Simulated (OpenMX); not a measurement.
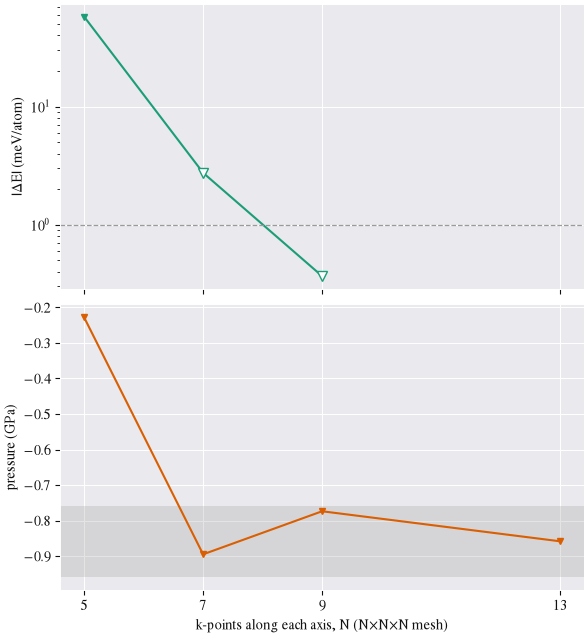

Scan of the k-point mesh.
Y (P-1, 1 atom in the cell); Kohn-Sham DFT of a periodic cell, PBE, OpenMX 2013 PBE set (OpenMX); Fermi–Dirac smearing of 0.05 eV.
ΔE is the free energy less its value at the densest setting, 13×13×13.
Dashed lines or grey bands mark the tolerance: 1 meV/atom and 0.1 GPa.
On logarithmic panels, open markers lie below the reference value and filled ones above.

Question: What is enough for the free energy to 1 meV/atom?

Answer: The free energy is within 1 meV/atom of the densest setting's value from 9×9×9 on. It is off by 58 meV/atom at 5×5×5 and 2.8 meV/atom at 7×7×7 (on both sides of it). The system is metallic at this level, and the Fermi surface makes the k-point sum converge slowly and unevenly.

Question: And the pressure, to 0.1 GPa?

Answer: The pressure is within 0.1 GPa of the densest setting's value from 7×7×7 on. It is −0.23 GPa at 5×5×5 and −0.86 GPa at 13×13×13.

Cost: 4 timed runs behind this (PBE single point) needed 24 to 36 s of wall time each, on one thread of Arm Neoverse V2 or Intel Xeon 6975P-C (Granite Rapids). Launch command: `openmx Y.dat -nt 1 > Y.std`. The hosts were shared with other jobs, which can slow a run.
